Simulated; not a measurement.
**Single-point calculation of CH2O2**

- system: CH2O2
- method: RKS wB97M-V/def2-SVP

The geometry is one partner of a complex, in the basis of both. The input adds 3 ghost centres (basis functions without nuclei or electrons, not drawn) at the places of a partner molecule, so the energy is that in the basis of the pair. The geometry comes from this level: PBE0-D4/def2-TZVP.

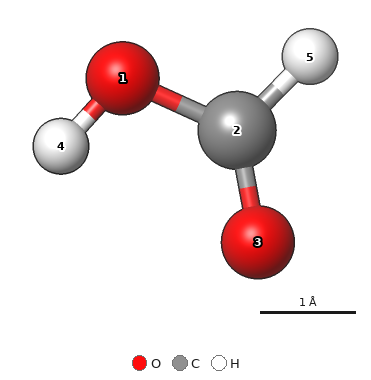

**Figure 1.** The structure as given in the input (ball-and-stick view, seen on its broad side; atoms are numbered from 1 in the order of the input).

## Input file
```yaml
crystal:
  periodic: [false, false, false]
  atoms:
    - {symbol: O, position_ang: [0.014947, -0.021887, 2.586751]}
    - {symbol: C, position_ang: [-0.135232, 0.277535, 1.304390]}
    - {symbol: O, position_ang: [0.210311, -0.422138, 0.393178]}
    - {symbol: H, position_ang: [0.445117, -0.889306, 2.642436]}
    - {symbol: H, position_ang: [-0.620913, 1.255969, 1.195246]}
basis:
  gaussian:
    orbitals: def2-SVP
    ghost_atoms:
      - {symbol: C, position_ang: [0.032008, -0.073611, -2.685597]}
      - {symbol: N, position_ang: [-0.060563, 0.110582, -3.813412]}
      - {symbol: H, position_ang: [0.114226, -0.237143, -1.622993]}
hamiltonian: {xc: {name: wB97M-V}}
```

Command:
```bash
dft run in.yaml --threads 4 --pin off --events-out ev --progress --plain --max-ram 9574MiB
```

## Log
```
Functional definition: wB97M-V
  name "wB97M-V"
  cite "Mardirossian & Head-Gordon, J. Chem. Phys. 144, 214110 (2016) doi:10.1063/1.4952647"
  cite "Becke, J. Chem. Phys. 107, 8554 (1997) doi:10.1063/1.475007"
  cite "Vydrov & Van Voorhis, J. Chem. Phys. 133, 244103 (2010) doi:10.1063/1.3521275"
  # Of w^i u^j: cxij and so on, Table III.
  parameter omega = 0.3/bohr
  parameter cx = 0.15
  parameter cx01 = 1.007
  parameter cx10 = 0.259
  parameter css00 = 0.443
  parameter css04 = -1.437
  parameter css10 = -4.535
  parameter css20 = -3.390
  parameter css43 = 4.278
  parameter cos00 = 1.000
  parameter cos10 = 1.358
  parameter cos20 = 2.924
  parameter cos21 = -8.812
  parameter cos60 = -1.390
  parameter cos61 = 9.142
  parameter b = 6.0
  parameter c = 0.01
  gx(w, u) = 1 - cx + cx01*u + cx10*w
  gss(w, u) = css00 + css04*u^4 + css10*w + css20*w^2 + css43*w^4*u^3
  gos(w, u) = cos00 + cos10*w + (cos20 + cos21*u)*w^2 + (cos60 + cos61*u)*w^6
  exchange = spin_sum(e_x_unif_sr(omega)*gx(b97_w, b97_u_x)) + cx*exact_x_sr(omega) + exact_x_lr(omega)
  correlation = spin_sum(e_c_pw_mod_same_spin*gss(b97_w, b97_u_same))
      + integral(e_c_pw_mod_opposite_spin*gos(b97_w_opposite, b97_u_opposite)) + vv10(b, c)
809 factors; their error is unknown
186 factors; integrals over basis functions are off by at most 3.8e-5 eV
mean field evaluation 1: about -5154.4961 eV, gradient 4.5e1 eV
mean field evaluation 2: about -5153.5914 eV, gradient 5.3e1 eV
mean field evaluation 4: about -5158.1790 eV, gradient 2.5e0 eV
mean field evaluation 8: about -5158.1928 eV, gradient 1.3e-1 eV
mean field evaluation 16: about -5158.1897 eV, gradient 1.5e-5 eV
mean field -5158.18966156 eV, -189.5599737159 hartree, gradient 1.5e-5 eV, S^2 0.000000; 0 other end points of the search recorded, 0 dependent functions left out
reference -5158.18969379 eV, -189.5599749004 hartree; 12, 12 occupied and 73, 73 virtual orbitals, 809 factors
Total energy: -5158.18969379 eV, -189.5599749004 hartree
```

## Key numbers

```tsv
quantity	value
outcome	converged
total energy	−5158.1897 eV
SCF solution under orbital rotations	stable
hardware	4 threads of Arm Neoverse V2, 23 GiB of memory available, shared host
wall time	2.3 s (CPU time 8.2 s)
peak memory	0.46 GiB
```
